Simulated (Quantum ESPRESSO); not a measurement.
# Angle-resolved view of monolayer ScCl, part 5 of 12

Aim: the bands that angle-resolved photoemission would see on monolayer ScCl, and the vacuum level.

Quantum ESPRESSO 7.5; DFT, PBEsol, plane waves, ultrasoft GBRV pseudopotentials, scalar-relativistic.

So far, work function, upper face (eV): step 5 (planar potential and vacuum level) 4.49.

## Step 6: Projected DOS and spectra (continued)

Sums over each group's atoms; left-over states aren't shared out by site. Site centres, by row:

```
       group  element  shell  occupied states  centre of occupied part (eV)  centre up to the window's top (eV)
     layer 1       Cl     3s            1.679                        -16.16                              -15.93
     layer 1       Cl     3p            5.198                        -5.069                               -4.75
     layer 2       Sc     4s           0.3878                         -6.24                              -5.628
     layer 2       Sc     3p            5.912                        -28.05                              -28.05
     layer 2       Sc     4p            1.048                        -6.888                              -5.925
     layer 2       Sc     3d            1.667                         -2.65                              0.5436
     layer 3       Sc     4s           0.3878                         -6.24                              -5.628
     layer 3       Sc     3p            5.912                        -28.05                              -28.05
     layer 3       Sc     4p            1.048                        -6.888                              -5.925
     layer 3       Sc     3d            1.667                         -2.65                              0.5436
other layers       Cl     3s            1.679                        -16.16                              -15.93
other layers       Cl     3p            5.198                        -5.069                               -4.75
```

Window up to 2.8 eV. Shell moments, by row:

```
element  shell  occupied states an atom  centre of occupied part (eV)  rms width of occupied part (eV)  centre up to the window's top (eV)  rms width up to the window's top (eV)
     Cl     3s                    1.679                        -16.16                            2.382                              -15.93                                  3.125
     Cl     3p                    5.198                        -5.069                            1.759                               -4.75                                  2.259
     Sc     4s                   0.3878                         -6.24                            6.388                              -5.628                                  6.459
     Sc     3p                    5.912                        -28.05                           0.1219                              -28.05                                 0.1219
     Sc     4p                    1.048                        -6.888                             7.73                              -5.925                                   7.69
     Sc     3d                    1.667                         -2.65                             4.27                              0.5436                                  3.056
```

Table of broadened DOS, unweighted empty DOS by E, zero at the Fermi level; read off at these points:

```
E (eV)  broadened DOS, unweighted empty DOS (states/eV/cell)
 -0.97                                                4.1e-5
 -0.57                                                0.0354
 -0.27                                                 0.693
  0.03                                                  2.42
  0.13                                                  2.59
  0.43                                                  1.55
  0.83                                                  1.02
  1.13                                                  1.73
  1.53                                                  3.28
  1.83                                                  4.58
  2.23                                                  5.63
```

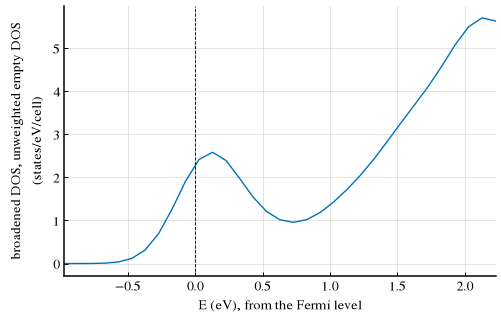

Broadened DOS, unweighted empty DOS, plotted against E.

Recipe: projected DOS times atomic cross section and asymmetry factor (linear light, 54.7° from the polarisation), occupied states only, Fermi edge at 300 K, a Lorentzian width of 0.05 eV growing by 0 eV per eV of binding energy, and a resolution of 0.2 eV. Each atom is damped by exp[−depth/(λ cos θ)], θ = 0° from the normal, λ from the universal curve. Curves are cut 10 eV under the photon energy, above any shell that the free atom's threshold puts out of reach, or at the lower edge of the window: 11.2 eV at 21.2 eV, 30 eV at 60 eV, 30 eV at 1486.7 eV, 30 eV at 5950 eV and 30 eV at 9251.7 eV. Matrix elements of the solid and inelastic losses aren't modelled, nor non-dipole terms, which matter above 3 keV.

Share of each shell in the spectrum's area (%), by photon energy:

```
shell  21.2 eV  60 eV  1486.7 eV  5950 eV  9251.7 eV
Cl 3s      0.0    9.7       16.2     34.6       42.5
Cl 3p     74.8   26.4       15.3      9.5        7.8
Sc 4s      0.1    0.4        0.6      1.5        2.0
Sc 3p      0.0   21.6       66.8     53.9       47.4
Sc 3d     24.9   41.5        0.7      0.1        0.1
```

At the Fermi level the DOS is 9.15 states/eV a cell, and on the broadened curves Sc 3d holds 79 % of the total there.

## Step 7: Bands by layer

The bands are solved at chosen points on the fixed potential, and their plane-wave coefficients give each state's share by layer.

bands.in

```
&control
  calculation = 'bands'
  prefix = 'pes'
  outdir = './tmp'
  pseudo_dir = './pp'
  verbosity = 'high'
/
&system
  ibrav = 0
  nat = 4
  ntyp = 2
  ecutwfc = 40.0
  ecutrho = 200.0
  occupations = 'smearing'
  nbnd = 26
  smearing = 'fd'
  degauss = 0.00147
/
&electrons
  conv_thr = 2.4e-08
  mixing_beta = 0.3
  electron_maxstep = 120
  mixing_mode = 'local-TF'
  diago_full_acc = .true.
/
ATOMIC_SPECIES
Cl 35.4500 cl_pbesol_v1.4.uspp.F.UPF
Sc 44.9559 sc_pbesol_v1.uspp.F.UPF
CELL_PARAMETERS angstrom
 3.410542070 -0.000000000 0.000000000
 -1.705271030 2.953616070 0.000000000
 0.000000000 0.000000000 20.801412000
ATOMIC_POSITIONS crystal
Cl 0.333333330 0.666666670 0.637099900
Sc 0.000000000 0.000000000 0.560257410
Sc 0.666666670 0.333333330 0.439742590
Cl 0.333333330 0.666666670 0.362900100
K_POINTS crystal
48
 0.33333333 0.33333333 0.00000000 1
 0.31666667 0.31666667 0.00000000 1
 0.30000000 0.30000000 0.00000000 1
 0.28333333 0.28333333 0.00000000 1
 0.26666667 0.26666667 0.00000000 1
 0.25000000 0.25000000 0.00000000 1
 ! [... 40 more points ...]
 0.36666667 0.26666667 0.00000000 1
 0.35000000 0.30000000 0.00000000 1
```

Launch:

```sh
$ OMP_NUM_THREADS=1 mpirun -n 4 pw.x -nk 4 -in bands.in > bands.out
```

Output:

```text
[banner, memory and clock lines left out]
Program PWSCF v.7.5 starts

          URL

     Atomic positions and unit cell read from directory:
     ./tmp/pes.save/

     Message from routine setup:
     using ibrav=0 with symmetry is DISCOURAGED, use correct ibrav instead

     G-vector sticks info

     bravais-lattice index     =            0
     lattice parameter (alat)  =       6.4450  a.u.
     unit-cell volume          =    1414.0569 (a.u.)^3
     number of atoms/cell      =            4
     number of atomic types    =            2
     number of electrons       =        36.00
     number of Kohn-Sham states=           26
     kinetic-energy cutoff     =      40.0000  Ry
     charge density cutoff     =     200.0000  Ry
     Exchange-correlation= SLA  PW   PSX  PSC
                           (   1   4  10   8   0   0   0)

     celldm(1)=   6.444990  celldm(2)=   0.000000  celldm(3)=   0.000000
     celldm(4)=   0.000000  celldm(5)=   0.000000  celldm(6)=   0.000000

     crystal axes: (cart. coord. in units of alat)
               a(1) = (   1.000000  -0.000000   0.000000 )
               a(2) = (  -0.500000   0.866025   0.000000 )
               a(3) = (   0.000000   0.000000   6.099151 )

     reciprocal axes: (cart. coord. in units 2 pi/alat)
               b(1) = (  1.000000  0.577350 -0.000000 )
               b(2) = (  0.000000  1.154701 -0.000000 )
               b(3) = ( -0.000000 -0.000000  0.163957 )

     PseudoPot. # 1 for Cl read from file:
     ./pp/cl_pbesol_v1.4.uspp.F.UPF
     Pseudo is Ultrasoft + core correction, Zval =  7.0
     Generated by new atomic code, or converted to UPF format
     Using radial grid of  909 points,  6 beta functions with:
                l(1) =   0
                l(2) =   0
                l(3) =   1
                l(4) =   1
                l(5) =   2
                l(6) =   2
     Q(r) pseudized with  8 coefficients,  rinner =    1.300   1.300   1.300
                                                       1.300   1.300

     PseudoPot. # 2 for Sc read from file:
     ./pp/sc_pbesol_v1.uspp.F.UPF
     Pseudo is Ultrasoft + core correction, Zval = 11.0
     Generated by new atomic code, or converted to UPF format
     Using radial grid of  849 points,  6 beta functions with:
                l(1) =   0
                l(2) =   0
                l(3) =   1
                l(4) =   1
                l(5) =   2
                l(6) =   2
     Q(r) pseudized with  6 coefficients,  rinner =    1.200   1.200   1.200
                                                       1.200   1.200

     atomic species   valence    mass     pseudopotential
     Cl                7.00    35.45000     Cl( 1.00)
     Sc               11.00    44.95590     Sc( 1.00)

     12 Sym. Ops., with inversion, found ( 6 have fractional translation)

                                    s                        frac. trans.

      isym =  1     identity

 cryst.   s( 1) = (     1          0          0      )
                  (     0          1          0      )
                  (     0          0          1      )

 cart.    s( 1) = (  1.0000000 -0.0000000  0.0000000 )
                  (  0.0000000  1.0000000  0.0000000 )
                  (  0.0000000  0.0000000  1.0000000 )

      isym =  2     180 deg rotation - cart. axis [1,0,0]

 cryst.   s( 2) = (     1          0          0      )    f =(  0.3333333 )
                  (    -1         -1          0      )       ( -0.3333333 )
                  (     0          0         -1      )       (  0.0000000 )

 cart.    s( 2) = (  1.0000000 -0.0000000  0.0000000 )    f =(  0.5000000 )
                  (  0.0000000 -1.0000000  0.0000000 )       ( -0.2886751 )
                  (  0.0000000  0.0000000 -1.0000000 )       (  0.0000000 )

      isym =  3     120 deg rotation - cryst. axis [0,0,1]

 cryst.   s( 3) = (     0          1          0      )
                  (    -1         -1          0      )
                  (     0          0          1      )

 cart.    s( 3) = ( -0.5000000 -0.8660254  0.0000000 )
                  (  0.8660254 -0.5000000  0.0000000 )
                  (  0.0000000  0.0000000  1.0000000 )

      isym =  4     120 deg rotation - cryst. axis [0,0,-1]

 cryst.   s( 4) = (    -1         -1          0      )
                  (     1          0          0      )
                  (     0          0          1      )

 cart.    s( 4) = ( -0.5000000  0.8660254  0.0000000 )
                  ( -0.8660254 -0.5000000  0.0000000 )
                  (  0.0000000  0.0000000  1.0000000 )

      isym =  5     180 deg rotation - cryst. axis [0,1,0]

 cryst.   s( 5) = (    -1         -1          0      )    f =(  0.3333333 )
                  (     0          1          0      )       ( -0.3333333 )
                  (     0          0         -1      )       (  0.0000000 )

 cart.    s( 5) = ( -0.5000000 -0.8660254  0.0000000 )    f =(  0.5000000 )
                  ( -0.8660254  0.5000000  0.0000000 )       ( -0.2886751 )
                  (  0.0000000  0.0000000 -1.0000000 )       (  0.0000000 )

      isym =  6     180 deg rotation - cryst. axis [1,1,0]

 cryst.   s( 6) = (     0          1          0      )    f =(  0.3333333 )
                  (     1          0          0      )       ( -0.3333333 )
                  (     0          0         -1      )       (  0.0000000 )

 cart.    s( 6) = ( -0.5000000  0.8660254  0.0000000 )    f =(  0.5000000 )
                  (  0.8660254  0.5000000  0.0000000 )       ( -0.2886751 )
                  (  0.0000000  0.0000000 -1.0000000 )       (  0.0000000 )

      isym =  7     inversion

 cryst.   s( 7) = (    -1          0          0      )    f =(  0.3333333 )
                  (     0         -1          0      )       ( -0.3333333 )
                  (     0          0         -1      )       (  0.0000000 )

 cart.    s( 7) = ( -1.0000000  0.0000000  0.0000000 )    f =(  0.5000000 )
                  (  0.0000000 -1.0000000  0.0000000 )       ( -0.2886751 )
                  (  0.0000000  0.0000000 -1.0000000 )       (  0.0000000 )

      isym =  8     inv. 180 deg rotation - cart. axis [1,0,0]

 cryst.   s( 8) = (    -1          0          0      )
                  (     1          1          0      )
                  (     0          0          1      )

 cart.    s( 8) = ( -1.0000000  0.0000000  0.0000000 )
                  (  0.0000000  1.0000000  0.0000000 )
                  (  0.0000000  0.0000000  1.0000000 )

      isym =  9     inv. 120 deg rotation - cryst. axis [0,0,1]

 cryst.   s( 9) = (     0         -1          0      )    f =(  0.3333333 )
                  (     1          1          0      )       ( -0.3333333 )
[...]
k(    3) = (   0.3000000   0.5196152   0.0000000), wk =   0.0416667
        k(    4) = (   0.2833333   0.4907477   0.0000000), wk =   0.0416667
        k(    5) = (   0.2666667   0.4618802   0.0000000), wk =   0.0416667
        k(    6) = (   0.2500000   0.4330127   0.0000000), wk =   0.0416667
        k(    7) = (   0.2333333   0.4041452   0.0000000), wk =   0.0416667
        k(    8) = (   0.2166667   0.3752777   0.0000000), wk =   0.0416667
        k(    9) = (   0.2000000   0.3464102   0.0000000), wk =   0.0416667
        k(   10) = (   0.1833333   0.3175426   0.0000000), wk =   0.0416667
        k(   11) = (   0.1666667   0.2886751   0.0000000), wk =   0.0416667
        k(   12) = (   0.1500000   0.2598076   0.0000000), wk =   0.0416667
        k(   13) = (   0.1333333   0.2309401   0.0000000), wk =   0.0416667
        k(   14) = (   0.1166667   0.2020726   0.0000000), wk =   0.0416667
        k(   15) = (   0.1000000   0.1732051   0.0000000), wk =   0.0416667
        k(   16) = (   0.0833333   0.1443376   0.0000000), wk =   0.0416667
[...]
cryst. coord.
[...]
k(   41) = (   0.4666667   0.0666667   0.0000000), wk =   0.0416667
        k(   42) = (   0.4500000   0.1000000   0.0000000), wk =   0.0416667
        k(   43) = (   0.4333333   0.1333333   0.0000000), wk =   0.0416667
        k(   44) = (   0.4166667   0.1666667   0.0000000), wk =   0.0416667
        k(   45) = (   0.4000000   0.2000000   0.0000000), wk =   0.0416667
        k(   46) = (   0.3833333   0.2333333   0.0000000), wk =   0.0416667
        k(   47) = (   0.3666667   0.2666667   0.0000000), wk =   0.0416667
        k(   48) = (   0.3500000   0.3000000   0.0000000), wk =   0.0416667

     Dense  grid:    67707 G-vectors     FFT dimensions: (  30,  30, 180)

     Smooth grid:    48129 G-vectors     FFT dimensions: (  27,  27, 160)

     Dynamical RAM for                 wfc:       2.40 MB

     Dynamical RAM for     wfc (w. buffer):       2.40 MB

     Dynamical RAM for           str. fact:       2.07 MB

     Dynamical RAM for           local pot:       0.00 MB

     Dynamical RAM for          nlocal pot:       6.64 MB

     Dynamical RAM for                qrad:       2.27 MB

     Dynamical RAM for          rho,v,vnew:       6.81 MB

     Dynamical RAM for           G-vectors:       4.24 MB

     Dynamical RAM for          h,s,v(r/c):       0.12 MB

     Dynamical RAM for          <psi|beta>:       0.03 MB

     Dynamical RAM for                 psi:       4.79 MB

     Dynamical RAM for                hpsi:       4.79 MB

     Dynamical RAM for                spsi:       4.79 MB

     Dynamical RAM for      wfcinit/wfcrot:       4.81 MB

     Dynamical RAM for           addusdens:      49.33 MB

     Check: negative core charge=   -0.000002

     The potential is recalculated from file :
     ./tmp/pes.save/charge-density

     negative rho (up, down):  2.920E-02 0.000E+00
     Starting wfcs are   34 randomized atomic wfcs

     Band Structure Calculation
     Davidson diagonalization with overlap

     Computing kpt #:     1  of    12 on this pool

     Computing kpt #:     2  of    12 on this pool

     Computing kpt #:     3  of    12 on this pool

     Computing kpt #:     4  of    12 on this pool

     Computing kpt #:     5  of    12 on this pool

     Computing kpt #:     6  of    12 on this pool

     Computing kpt #:     7  of    12 on this pool

     Computing kpt #:     8  of    12 on this pool

     Computing kpt #:     9  of    12 on this pool

     Computing kpt #:    10  of    12 on this pool

     Computing kpt #:    11  of    12 on this pool

     Computing kpt #:    12  of    12 on this pool

     ethr =  6.67E-11,  avg # of iterations = 54.0

     End of band structure calculation

          k = 0.3333 0.5774 0.0000 (  6024 PWs)   bands (ev):

   -48.5106 -48.5106 -27.3867 -27.3616 -27.3616 -27.3062 -27.2005 -27.2005
   -15.5561 -15.5544  -5.1079  -5.1079  -4.8127  -4.8127  -4.1592  -4.1194
     0.4012   0.7355   0.7355   3.0504   3.0504   3.2816   3.8288   3.8288
     4.1375   5.0090

          k = 0.3167 0.5485 0.0000 (  6036 PWs)   bands (ev):

   -48.5119 -48.5096 -27.3897 -27.3648 -27.3571 -27.3021 -27.2053 -27.1959
   -15.5587 -15.5571  -5.1474  -5.1404  -4.7701  -4.7512  -4.1618  -4.1222
     0.3899   0.7184   0.7521   3.0089   3.0374   3.2830   3.8121   3.8896
     4.1506   4.9856

          k = 0.3000 0.5196 0.0000 (  6010 PWs)   bands (ev):

   -48.5135 -48.5087 -27.3943 -27.3713 -27.3485 -27.2924 -27.2107 -27.1913
   -15.5672 -15.5658  -5.2055  -5.2020  -4.6659  -4.6377  -4.1704  -4.1306
     0.3489   0.7133   0.7632   2.9421   3.0015   3.2470   3.7798   4.0193
     4.1925   4.9212

          k = 0.2833 0.4907 0.0000 (  6016 PWs)   bands (ev):

   -48.5154 -48.5080 -27.3972 -27.3777 -27.3391 -27.2800 -27.2163 -27.1867
   -15.5821 -15.5811  -5.2505  -5.2459  -4.5408  -4.5080  -4.1864  -4.1445
     0.2746   0.7278   0.7679   2.8813   2.9513   3.1854   3.7246   4.1616
     4.2530   4.8282

          k = 0.2667 0.4619 0.0000 (  6004 PWs)   bands (ev):

   -48.5177 -48.5076 -27.3972 -27.3821 -27.3304 -27.2667 -27.2216 -27.1824
   -15.6038 -15.6032  -5.2730  -5.2585  -4.4074  -4.3755  -4.2109  -4.1614
     0.1741   0.7604   0.7664   2.8308   2.8958   3.1184   3.6519   4.2734
     4.3094   4.7217

          k = 0.2500 0.4330 0.0000 (  6004 PWs)   bands (ev):

   -48.5202 -48.5074 -27.3942 -27.3838 -27.3230 -27.2531 -27.2261 -27.1784
[...]
4.3399   4.6176

          k = 0.2333 0.4041 0.0000 (  6011 PWs)   bands (ev):

[...]
4.3296   4.5245

          k = 0.2167 0.3753 0.0000 (  6023 PWs)   bands (ev):

[...]
4.2727   4.4294

          k = 0.2000 0.3464 0.0000 (  6031 PWs)   bands (ev):

[...]
4.1851   4.3207

          k = 0.1833 0.3175 0.0000 (  6039 PWs)   bands (ev):

[...]
4.0848   4.2279

          k = 0.1667 0.2887 0.0000 (  6053 PWs)   bands (ev):

[...]
3.9382   4.1817

          k = 0.1500 0.2598 0.0000 (  6067 PWs)   bands (ev):

[...]
3.7731   4.1622

          k = 0.1333 0.2309 0.0000 (  6075 PWs)   bands (ev):

[...]
3.6126   4.1538

          k = 0.1167 0.2021 0.0000 (  6083 PWs)   bands (ev):

[...]
3.4918   4.1493

          k = 0.1000 0.1732 0.0000 (  6101 PWs)   bands (ev):

[...]
k = 0.0833 0.1443 0.0000 (  6091 PWs)   bands (ev):

[...]
k = 0.4667 0.3464 0.0000 (  6012 PWs)   bands (ev):

[...]
4.3879   4.5531

          k = 0.4500 0.3753 0.0000 (  6010 PWs)   bands (ev):

[...]
4.3675   4.5766

          k = 0.4333 0.4041 0.0000 (  6014 PWs)   bands (ev):

[...]
4.3370   4.6136

          k = 0.4167 0.4330 0.0000 (  6004 PWs)   bands (ev):

[...]
4.2975   4.6700

          k = 0.4000 0.4619 0.0000 (  6010 PWs)   bands (ev):

[...]
4.2530   4.7462

          k = 0.3833 0.4907 0.0000 (  6026 PWs)   bands (ev):

[...]
-15.5736 -15.5728  -5.3309  -5.3296  -4.4773  -4.4573  -4.1734  -4.1397
     0.3546   0.6700   0.7502   2.6285   2.9836   3.5445   3.8997   4.0065
     4.2092   4.8351

          k = 0.3667 0.5196 0.0000 (  6034 PWs)   bands (ev):

   -48.5131 -48.5088 -27.3986 -27.3727 -27.3456 -27.2915 -27.2086 -27.1933
   -15.5646 -15.5633  -5.2399  -5.2338  -4.6372  -4.6147  -4.1668  -4.1292
     0.3766   0.6930   0.7573   2.8170   3.0127   3.4216   3.8709   3.9214
     4.1725   4.9215

          k = 0.3500 0.5485 0.0000 (  6036 PWs)   bands (ev):

   -48.5118 -48.5096 -27.3905 -27.3647 -27.3568 -27.3020 -27.2048 -27.1964
   -15.5584 -15.5568  -5.1540  -5.1461  -4.7643  -4.7467  -4.1613  -4.1220
     0.3937   0.7153   0.7515   2.9800   3.0392   3.3211   3.8462   3.8520
     4.1474   4.9855

     XML data file, pseudopotentials, collected wavefunctions

                                        0.00s GPU  (     575 calls)
```

It took 27 s on 4 MPI ranks of Intel Xeon 6975P-C (Granite Rapids), shared host.

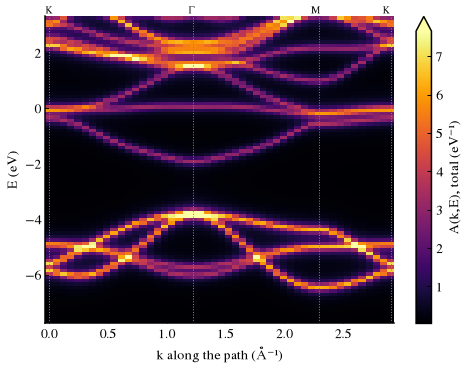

A(k,E), total over k along the path and E. Zero: Fermi level.

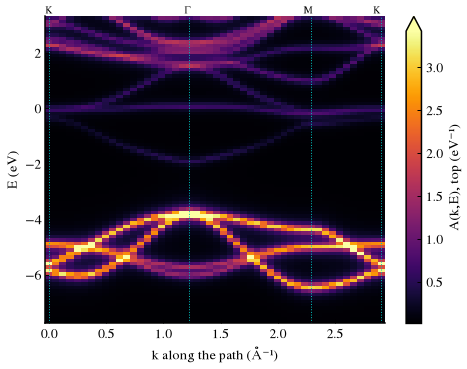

A(k,E), top over k along the path and E. Zero: Fermi level.

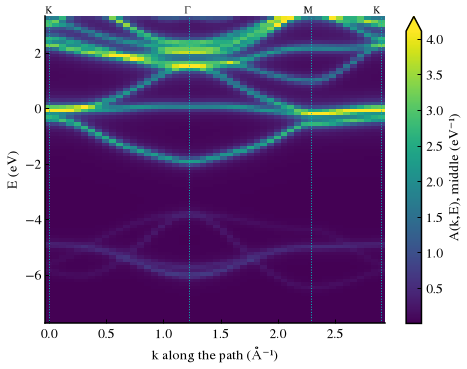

A(k,E), middle over k along the path and E. Zero: Fermi level.

[end of part 5 of 12]

[Logs are printed without paths, hosts, clocks, repeated set-up lines and the standing remarks that a program may print on its own settings, such as how far it seeks lower states.]

[Hosts, paths, dates, database ids (printed as entryN), source tags and the programs' standing remarks are cut or masked in the printed files.]

[Maps of the electrostatic potential energy from the unnamed code leave out the sawtooth potential of an applied field or a dipole correction, so their vacuum need not be flat; work functions include it.]
